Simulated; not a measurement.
**Geometry relaxation, with input and output: HBr**

System: HBr.
Method: RKS PBE0-D4/def2-TZVP.

Figures and captions count atoms from 1; the log counts them from 0 in places.

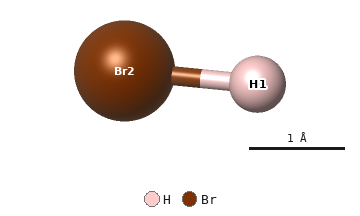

The starting structure (ball-and-stick view, seen at a tilt; atoms are numbered from 1 in the order of the input). Bond lengths as drawn: Br–H 1.43 Å.

**Input file**
```yaml
crystal:
  periodic: [false, false, false]
  atoms:
    - {symbol: H, position_ang: [1.266638, -1.190202, -1.744841]}
    - {symbol: Br, position_ang: [2.691924, -1.251622, -1.736871]}
basis:
  gaussian: {orbitals: def2-TZVP}
hamiltonian: {xc: pbe0, dispersion: d4}
relax: {f_tol: 0.005, max_steps: 200}
```

Run on 8 threads of Arm Neoverse V1, 23 GiB of memory available, shared host.

Run as:
```bash
dft run in.yaml --threads 8 --pin off --events-out ev --progress --plain --max-ram 19148MiB
```

**The program's output**
```
Functional definition: PBE0
  name "PBE0"
  cite "Adamo & Barone, J. Chem. Phys. 110, 6158 (1999) doi:10.1063/1.478522"
  cite "Perdew, Burke & Ernzerhof, Phys. Rev. Lett. 77, 3865 (1996) doi:10.1103/PhysRevLett.77.3865"
  parent pbe
  parameter a = 0.25
  parameter kappa = 0.804
  parameter beta = 0.06672455060314922
  exchange = (1 - a)*pbe_x(kappa = kappa, mu = beta*pi^2/3) + a*exact_x
  correlation = pbe_c(beta = beta)
457 factors; their error is unknown
mean field evaluation 1: about -70054.0294 eV, gradient 6.5e0 eV
mean field evaluation 2: about -70054.0942 eV, gradient 3.6e0 eV
mean field evaluation 4: about -70054.1309 eV, gradient 7.0e-2 eV
mean field evaluation 8: about -70054.5723 eV, gradient 6.3e-3 eV
mean field -70054.57230313 eV, -2574.4580474456 hartree, gradient 2.2e-5 eV, S^2 0.000000; 0 other end points of the search recorded, 0 dependent functions left out
the calculation of the forces begins
reference -70054.57232042 eV, -2574.4580480807 hartree; 18, 18 occupied and 36, 36 virtual orbitals, 457 factors
relax step   1: F+E_penalty+E_count = -70054.57782447 eV  Δ(F+E_penalty+E_count) = +0.000e0 eV  max|allowed force component| = 1.559e-1 eV/Å  Δτ_max = 0.0000 Å  (23 SCF iters, accepted)
these checks for a lower state are left out or cut short: starts, cluster_reference, orbital_swaps, neighbouring_geometries, increment
457 factors; their error is unknown
mean field evaluation 16: about -70054.1322 eV, gradient 1.8e-4 eV
mean field -70054.57276708 eV, -2574.4580644954 hartree, gradient 9.2e-6 eV, S^2 0.000000; 0 other end points of the search recorded, 0 dependent functions left out
the calculation of the forces begins
reference -70054.57278436 eV, -2574.4580651303 hartree; 18, 18 occupied and 36, 36 virtual orbitals, 457 factors
relax step   2: F+E_penalty+E_count = -70054.57828676 eV  Δ(F+E_penalty+E_count) = -4.623e-4 eV  max|allowed force component| = 2.762e-2 eV/Å  Δτ_max = 0.0025 Å  (29 SCF iters, accepted)
these checks for a lower state are left out or cut short: starts, cluster_reference, orbital_swaps, neighbouring_geometries, increment
457 factors; their error is unknown
mean field -70054.57278216 eV, -2574.4580650495 hartree, gradient 9.1e-6 eV, S^2 0.000000; 0 other end points of the search recorded, 0 dependent functions left out
the calculation of the forces begins
reference -70054.57279944 eV, -2574.4580656844 hartree; 18, 18 occupied and 36, 36 virtual orbitals, 457 factors
relax step   3: F+E_penalty+E_count = -70054.57830148 eV  Δ(F+E_penalty+E_count) = -1.472e-5 eV  max|allowed force component| = 1.445e-4 eV/Å  Δτ_max = 0.0005 Å  (29 SCF iters, accepted)
457 factors; their error is unknown
mean field evaluation 32: about -70054.1322 eV, gradient 1.2e-4 eV
```

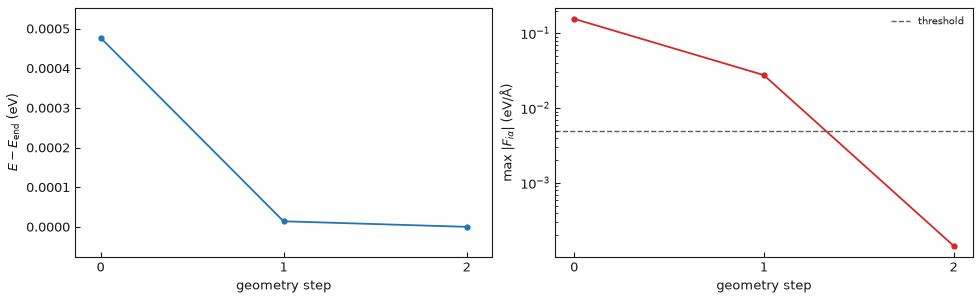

Progress of the relaxation, step by step (the first geometry is step 0 here and step 1 in the log). No atom moves by more than 0.005 Å after the best rigid fit. Distances before and after: H1–Br2 1.427 → 1.421 Å. Over 2 geometry steps the energy falls by next to nothing (0.0 eV). The largest force component goes from 0.16 to 0.00015 eV/Å. (Atoms are counted from 1 in the order of the input.)

```
mean field -70054.57278216 eV, -2574.4580650495 hartree, gradient 9.1e-6 eV, S^2 0.000000; 1 other end points of the search recorded, 0 dependent functions left out
the calculation of the forces begins
reference -70054.57279944 eV, -2574.4580656844 hartree; 18, 18 occupied and 36, 36 virtual orbitals, 457 factors
Total energy: -70054.57831875 eV, -2574.4582685156 hartree
Atom 0 at     1.269679    -1.190333    -1.744824 Å, force    -0.000145     0.000006    -0.000001 eV/Å
Atom 1 at     2.688883    -1.251491    -1.736888 Å, force     0.000145    -0.000006     0.000001 eV/Å
Dipole moment:    -0.198152     0.008539    -0.001108 e Å
```

**Trajectory as extended XYZ (Å, eV, eV/Å), 3 frames, from step=1 to step=3**
```
2
Properties=species:S:1:pos:R:3:forces:R:3 step=1 energy=-70054.57782
H     1.2666   -1.1902   -1.7448    0.1559  -0.0067   0.0009
Br    2.6919   -1.2516   -1.7369   -0.1559   0.0067  -0.0009
2
Properties=species:S:1:pos:R:3:forces:R:3 step=2 energy=-70054.57829
H     1.2691   -1.1903   -1.7448    0.0276  -0.0012   0.0002
Br    2.6894   -1.2515   -1.7369   -0.0276   0.0012  -0.0002
2
Properties=species:S:1:pos:R:3:forces:R:3 step=3 energy=-70054.57830
H     1.2697   -1.1903   -1.7448   -0.0001   0.0000   0.0000
Br    2.6889   -1.2515   -1.7369    0.0001   0.0000   0.0000
```

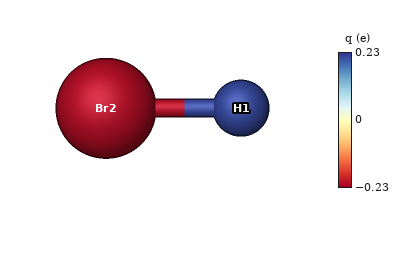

Mulliken charges, as the colour of each atom (ball-and-stick view, seen on its broad side; atoms are numbered from 1 in the order of the input; Mulliken charges depend strongly on the basis). By element: H +0.22 and Br −0.22 e.

**Results in brief**

- outcome: converged
- total energy: −70054.5783 eV
- mean-field energy: −70054.5728 eV
- dispersion energy: −0.0055 eV
- SCF solution under orbital rotations: stable
- largest force (length of the vector) at the end: under 0.001 eV/Å
- dipole moment: 0.95 D
- wall time: 0.65 s (CPU time 3 s)
- peak memory: 0.52 GiB
